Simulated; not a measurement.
# Structure of Li₄CrO₄

Li₄CrO₄ in the orthorhombic space group Cmcm, a = 7.806 Å, b = 7.300 Å and c = 6.044 Å. This is the relaxed structure, by PBEsol.

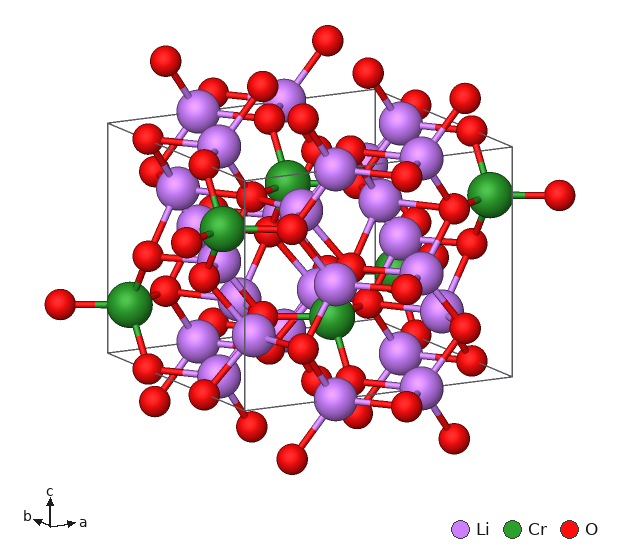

The frame is the conventional cell. Atoms beyond the cell are drawn where they complete the neighbours of those inside.

Of the 16 Li atoms in the cell, 8 have four O neighbours, 1.90–1.95 Å away, at the corners of a distorted tetrahedron. The other 8 have four O neighbours, three at 1.97–2.00 Å and one at 2.10 Å. Around each Cr lie four O, at the corners of a distorted tetrahedron, 1.77–1.78 Å away. No two CrO₄ tetrahedra have an atom in common. Each O is bound to one Cr and four Li. Taken together, the bonds run through the whole crystal in three dimensions.

With 4 formula units in a cell of 344.4 Å³ the density is 2.77 g/cm³. The structure is taken as given: this run doesn't tell whether it is the form that the compound takes at room conditions.

Measured cost: 47 s on 4 threads of Intel Xeon Platinum 8488C (Sapphire Rapids), shared host (cell relaxation, PBEsol, spin-polarised, Li4CrO4, 18 atoms, k-mesh 5×5×5, cutoff 420 eV).
